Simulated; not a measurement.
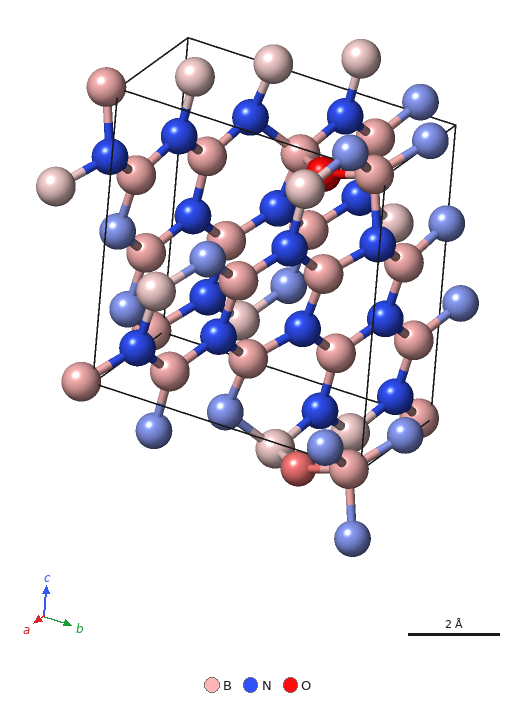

Fig. 1: The input geometry (ball-and-stick view of the cell of the calculation, seen slightly off an axis; neighbours outside the cell are drawn fainter). An atom can appear more than once, as a periodic image. Near neighbours in the periodic cell (some may lie outside the picture): B has 3 N at 1.43 to 1.46 Å; B has 3 N at 1.51 to 1.55 Å and 1 O at 1.52 Å; N has 3 B at 1.43 to 1.55 Å; O has 2 B at 1.52 Å.

Single-point calculation of B12N12O (charge −1) (part 1 of 2)

The run: single-point calculation of B12N12O (defect cell, 25 atoms in the cell, total charge −1). Method and program: DFT, PBE, dispersion d3bj, plane waves, PAW, spin-polarised.

The structure derives from a Materials Project entry. Figures and captions count atoms from 1; the log counts them from 0 in places.

**The input**
```yaml
crystal:
  lattice:
    - [-3.7615274009, 3.3394822066, 4.3376638254]
    - [3.7615274009, 3.3394822066, -4.3376638254]
    - [-3.7615274009, -3.3394822066, -4.3376638254]
  atoms:
    - { symbol: B, position: [0.4720200775, 0.2191478497, 0.7436631349], spin: 0.111 }
    - { symbol: B, position: [0.3224661131, 0.9915263711, 0.3228783111] }
    - { symbol: B, position: [0.6833938722, 1.0179601582, 0.6567045406] }
    - { symbol: B, position: [0.5056609028, 0.7567579565, 0.24066305] }
    - { symbol: B, position: [0.819170604, 0.2333090243, 0.0776406644] }
    - { symbol: B, position: [0.3858266642, 0.5371574393, 0.8310967074], spin: 0.111 }
    - { symbol: B, position: [0.8527036195, 0.7699119688, 0.5736766686], spin: 0.111 }
    - { symbol: B, position: [0.1529633783, 0.2382434049, 0.4079709619], spin: 0.111 }
    - { symbol: B, position: [0.6415479284, 0.4717307262, 0.1611288315] }
    - { symbol: B, position: [0.9385176468, 0.9432623237, 0.9776212138] }
    - { symbol: B, position: [1.0019595948, 0.4983459276, 0.4955758292] }
    - { symbol: B, position: [0.1713557623, 0.7528175022, 0.9117910407] }
    - { symbol: "N", position: [0.5068794733, 0.9255897571, 0.4079077746] }
    - { symbol: "N", position: [0.3448825922, 0.6779917893, -0.0058916005] }
    - { symbol: "N", position: [0.6675846039, 0.6665612562, 0.3247425712] }
    - { symbol: "N", position: [0.4491936551, 0.3592326709, 0.9136220067], spin: 0.111 }
    - { symbol: "N", position: [0.8757690175, 0.9628528304, 0.7365352772], spin: 0.111 }
    - { symbol: "N", position: [0.3157957728, 0.1487981811, 0.4935916016], spin: 0.111 }
    - { symbol: "N", position: [0.8177855069, 0.3991962669, 0.2452445812] }
    - { symbol: "N", position: [0.1525936913, 0.9014021175, 0.0754277035] }
    - { symbol: "N", position: [0.6571590838, 0.1553609937, 0.8255015071] }
    - { symbol: "N", position: [1.0086297628, 0.6757526803, 0.6595265401] }
    - { symbol: "N", position: [0.9795745352, 0.1471594071, 0.1596007339] }
    - { symbol: "N", position: [0.1717007709, 0.4206551781, 0.5753040097], spin: 0.111 }
    - { symbol: O, position: [0.6620932417, 0.692888152, 0.8569192502], spin: 0.111 }
  host:
    lattice:
      - [0.0, 3.3394822066, 2.1688319127]
      - [1.253842467, 0.0, 2.1688319127]
      - [1.253842467, 3.3394822066, 0.0]
    atoms:
      - { symbol: B, position: [0.0001068738, 0.0001068738, 0.9998931262] }
      - { symbol: "N", position: [0.6665931162, 0.6665931162, 0.3334068838] }
total_charge: -1
basis:
  ecutwfc: 420
  xc_grid: 2
kpoints:
  mp_grid: { grid: [2, 2, 2], shift: [0.5, 0.5, 0.5] }
hamiltonian:
  xc: pbe
  dispersion: d3bj
scf:
  occupations: { method: gaussian, width: 0.01 }
  initial_density: { chi_scale: 0.1 }
output:
  forces: true
  eigenvalues: true
magnetization:
  spin_polarized: true
```

Run on 4 threads of Arm Neoverse V1, 24 GiB of memory available, shared host.

Run as:
```bash
dft run input.yaml --threads 4 --pin off --max-ram 10240MiB --backend cpu --events-out ev --progress --plain --runs-dir out
```

**Log**
```
Engine: dft, aarch64-unknown-linux-gnu
Pseudopotentials: kind: paw
Pseudopotential: B, paw, valence charge 3, recommended cutoff 420 eV (normal), B.paw
Pseudopotential: N, paw, valence charge 5, recommended cutoff 420 eV (normal), N.paw
Pseudopotential: O, paw, valence charge 6, recommended cutoff 420 eV (normal), O.paw
Functional definition: PBE
  parameter kappa = 0.804
  parameter beta = 0.06672455060314922
  exchange = pbe_x(kappa = kappa, mu = beta*pi^2/3)
  correlation = pbe_c(beta = beta)
Crystal: 25 atoms, lattice volume = 217.951 Å³
Basis set: ecut = 420 eV, 4277 PW (Γ), exchange–correlation on 90×90×90 points (8 copies of the dense FFT grid, shifted against one another)
Bands: 77, of which v1, the nominal top of the filled ones, is band 52 counted from 1 (51 counted from 0)
Symmetry: 1 space group operations
Space group: P1 (ITA 1), of the structure as read, at distance tolerance 6.0e-5 Å
Magnetic group: BNS 1.1 (UNI 1), of the structure as read, at distance tolerance 6.0e-5 Å
k-points: 4 of 8 (time reversal used)
Non-local potential: B, projectors of the file, l = 0: 2, l = 1: 2, l = 2: 1
Non-local potential: N, projectors of the file, l = 0: 2, l = 1: 2, l = 2: 1
Non-local potential: O, projectors of the file, l = 0: 2, l = 1: 2, l = 2: 1
PAW form: soft (Blöchl's): semilocal exchange-correlation on the pseudo side does not see the compensation charge
PAW one-centre angular grid: B, 110 points (default); XC on 64 Gauss nodes
PAW one-centre angular grid: N, 110 points (default); XC on 64 Gauss nodes
PAW one-centre angular grid: O, 110 points (default); XC on 64 Gauss nodes
Initial density: superposition of atomic densities (chi_scale 0.1, normalization cell, long waves kept (reshape's long-wave potential 0.24 eV rms))
Starting moments: Σ|m| = 0.999 μB on 9 of 25 sites
Initial wavefunctions: pseudopotential atomic-orbital guess
Functional: x = pbe(κ = 0.804, μ = 0.2195149727645171), c = pbe(β = 0.06672455060314922)
SCF iter   1: F=—  HF=-7083.593291 eV  |F-HF|=—  |Δ(HF+E_count)|=         —  Δρ=7.78e-2 (↑6.78e-2 ↓7.78e-2)  dr2=4.46e1  dr2_m=6.71e-1  M=1.000 μB ∫|m|=1.043 μB  β_m=0.30  ethr=3.10e-3  ⟨swp⟩=6.2  Hψ=2810  notcnv=0  defer=40
preconditioner: auto → Resta (q_TF=auto, 2.408 Å⁻¹)  ε∞=3.3  [insulator: Δε(μ)=0.061 eV  Ē_g=16.707 eV  σ=0.010 eV  W_gap=1.00  n_scr=58 (ndim 8)  ℏωp=25.5 eV  f_vac=0.000  D(μ)=0.00/eV (n_scr^D=0)  ε∞_Penn≈3.3]
spin=Collinear: Resta preconditioning applied to the charge; magnetization (m = ρ↑ − ρ↓) channel mixes plain (no charge-response kernel on spin).
SCF iter   2: F=—  HF=-7073.811494 eV  |F-HF|=—  |Δ(HF+E_count)|=    9.78e0  Δρ=4.20e-2 (↑4.04e-2 ↓4.20e-2)  dr2=1.34e1  dr2_m=2.01e-1  M=1.000 μB ∫|m|=1.029 μB  β_m=0.30  ethr=3.10e-3  ⟨swp⟩=3.0  Hψ=1220  notcnv=0  defer=148
SCF iter   3: F=—  HF=-7069.929746 eV  |F-HF|=—  |Δ(HF+E_count)|=    3.88e0  Δρ=2.09e-2 (↑2.04e-2 ↓2.09e-2)  dr2=2.51e0  dr2_m=5.67e-2  M=1.000 μB ∫|m|=1.029 μB  β_m=0.30  ethr=3.10e-3  ⟨swp⟩=2.5  Hψ=1142  notcnv=0  defer=156
SCF iter   4: F=—  HF=-7069.201080 eV  |F-HF|=—  |Δ(HF+E_count)|=   7.29e-1  Δρ=8.93e-3 (↑7.01e-3 ↓8.93e-3)  dr2=2.75e-1  dr2_m=4.00e-2  M=1.000 μB ∫|m|=1.035 μB  β_m=0.30  ethr=2.43e-3  ⟨swp⟩=2.6  Hψ=1047  notcnv=0  defer=154
SCF iter   5: F=—  HF=-7069.186523 eV  |F-HF|=—  |Δ(HF+E_count)|=   1.46e-2  Δρ=4.12e-3 (↑4.12e-3 ↓3.63e-3)  dr2=3.58e-2  dr2_m=1.88e-2  M=1.000 μB ∫|m|=1.041 μB  β_m=0.30  ethr=2.67e-4  ⟨swp⟩=2.2  Hψ=1000  notcnv=0  defer=152
SCF iter   6: F=—  HF=-7069.199522 eV  |F-HF|=—  |Δ(HF+E_count)|=   1.30e-2  Δρ=2.93e-3 (↑2.93e-3 ↓2.93e-3)  dr2=1.49e-2  dr2_m=1.22e-2  M=1.000 μB ∫|m|=1.046 μB  β_m=0.30  ethr=3.48e-5  ⟨swp⟩=2.6  Hψ=822  notcnv=0  defer=152
SCF iter   7: F=—  HF=-7069.215664 eV  |F-HF|=—  |Δ(HF+E_count)|=   1.61e-2  Δρ=1.99e-3 (↑1.99e-3 ↓1.88e-3)  dr2=1.06e-3  dr2_m=7.17e-3  M=1.000 μB ∫|m|=1.050 μB  β_m=0.30  ethr=1.45e-5  ⟨swp⟩=3.0  Hψ=907  notcnv=0  defer=152
Mixer restart at iter 7: flushing history
spin-set hold released at iteration 7 (site moments contracting): the magnetisation degrees of freedom join the quasi-Newton model from the next iteration; the mixer history was flushed
SCF iter   8: F=—  HF=-7069.218344 eV  |F-HF|=—  |Δ(HF+E_count)|=   2.68e-3  Δρ=1.49e-3 (↑1.48e-3 ↓1.49e-3)  dr2=5.73e-4  dr2_m=4.25e-3  M=1.000 μB ∫|m|=1.054 μB  β_m=0.65  ethr=1.03e-6  ⟨swp⟩=2.0  Hψ=929  notcnv=0  defer=152
SCF iter   9: F=—  HF=-7069.222433 eV  |F-HF|=—  |Δ(HF+E_count)|=   4.09e-3  Δρ=2.60e-4 (↑2.47e-4 ↓2.60e-4)  dr2=3.82e-4  dr2_m=2.38e-5  M=1.000 μB ∫|m|=1.070 μB  β_m=0.55  ethr=5.56e-7  ⟨swp⟩=3.0  Hψ=1078  notcnv=0  defer=152
SCF iter  10: F=—  HF=-7069.222378 eV  |F-HF|=—  |Δ(HF+E_count)|=   5.53e-5  Δρ=7.94e-5 (↑7.25e-5 ↓7.94e-5)  dr2=1.90e-5  dr2_m=8.15e-6  M=1.000 μB ∫|m|=1.071 μB  β_m=0.70  ethr=3.71e-7  ⟨swp⟩=2.0  Hψ=880  notcnv=0  defer=152
SCF iter  11: F=—  HF=-7069.222348 eV  |F-HF|=—  |Δ(HF+E_count)|=   3.02e-5  Δρ=3.57e-5 (↑2.54e-5 ↓3.57e-5)  dr2=4.31e-6  dr2_m=1.01e-6  M=1.000 μB ∫|m|=1.072 μB  β_m=0.72  ethr=1.85e-8  ⟨swp⟩=2.0  Hψ=891  notcnv=0  defer=152
SCF iter  12: F=—  HF=-7069.222350 eV  |F-HF|=—  |Δ(HF+E_count)|=   1.93e-6  Δρ=9.88e-6 (↑9.88e-6 ↓9.03e-6)  dr2=4.14e-7  dr2_m=9.32e-8  M=1.000 μB ∫|m|=1.072 μB  β_m=0.78  ethr=4.18e-9  ⟨swp⟩=2.0  Hψ=876  notcnv=0  defer=152
SCF iter  13: F=—  HF=-7069.222350 eV  |F-HF|=—  |Δ(HF+E_count)|=   3.13e-7  Δρ=3.65e-6 (↑2.01e-6 ↓3.65e-6)  dr2=4.30e-8  dr2_m=9.79e-9  M=1.000 μB ∫|m|=1.073 μB  β_m=0.89  ethr=9.71e-11  ⟨swp⟩=16.6  Hψ=4168  notcnv=0
SCF iter  14: F=-7069.222350 eV  HF=-7069.222350 eV  |F-HF|=2.21e-9  |Δ(HF+E_count)|=   2.78e-8  Δρ=1.04e-6 (↑6.56e-7 ↓1.04e-6)  dr2=5.36e-9  dr2_m=4.33e-10  M=1.000 μB ∫|m|=1.073 μB  ethr=4.18e-11  ⟨swp⟩=4.4  Hψ=1780  notcnv=0
SCF 1 converged in 14 iterations: F = -7069.222350 eV  dr2 = 5.36e-9
  greatest PAW one-centre occupation: 0.875 electrons in one spin orbital (limit 2), on the O atom at site 24 (counted from 0), in its partial waves of l = 0
```

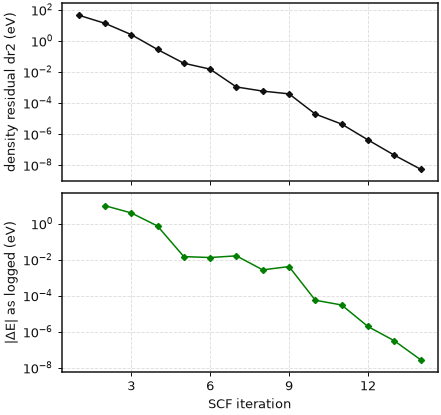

Fig. 2: Convergence of the self-consistent field: density residual dr2 and size of the energy change against the SCF iteration. The residual falls at every step.

```
SCF converged after 14 iterations
Magnetization: 1.0000 μB (52.0000 up, 51.0000 down)
Absolute magnetization: 1.0742 μB (∫|ρ↑−ρ↓|, with the PAW one-centre terms)
Spin contamination: 0.0030 ħ² per cell (⟨S²⟩ above its minimum at these occupations)
Per-site moments (μB) at R_I (Å): [(0.0010967214666803727, 0.5964418524942168), (-0.0001966091864064801, 0.5899914546371141), (0.001490744157433555, 0.5951280109828588), (0.00026793517335033166, 0.5887979992835257), (0.00027689844936159793, 0.5887886693660133), (-0.0023459535778452313, 0.6237058806968458), (0.0010934241397702919, 0.5964322971311743), (0.00030695700000557774, 0.5933295427545242), (0.0015006636600952477, 0.5951762222650336), (-0.002347523708341069, 0.6237573385471883), (-0.00019610275932882418, 0.589932060462967), (0.00030302900898093163, 0.5933101508146406), (0.004826518750533041, 0.5953468184446188), (0.003601141956588244, 0.5887979992835257), (0.006056251866549531, 0.5964322971311743), (0.12301965622835508, 0.5951762222650336), (0.12211971307369351, 0.5951280109828588), (0.006270068331076514, 0.5992326175643806), (0.00485378132949338, 0.5952469479438903), (0.0075628412105368395, 0.5899914546371141), (0.006048256308124553, 0.5964418524942168), (0.006269726878502438, 0.5992959764429572), (0.0036281729784707517, 0.5887886693660133), (0.007544416799449445, 0.589932060462967), (0.3378934636914866, 0.6271800005993754)]
Free energy (F): -7069.222350 eV
Harris-Foulkes:  -7069.222350 eV  (|F-HF|=2.21e-9)
Internal energy: -7069.222350 eV  (E = F + TS)
E sigma→0 (E₀):  -7069.222350 eV
Fermi energy:    5.997244 eV
```

The run behind this (25 atoms in its input) took 7.6 s on 4 threads of Arm Neoverse V1. The machine was shared, and the program was a development build.
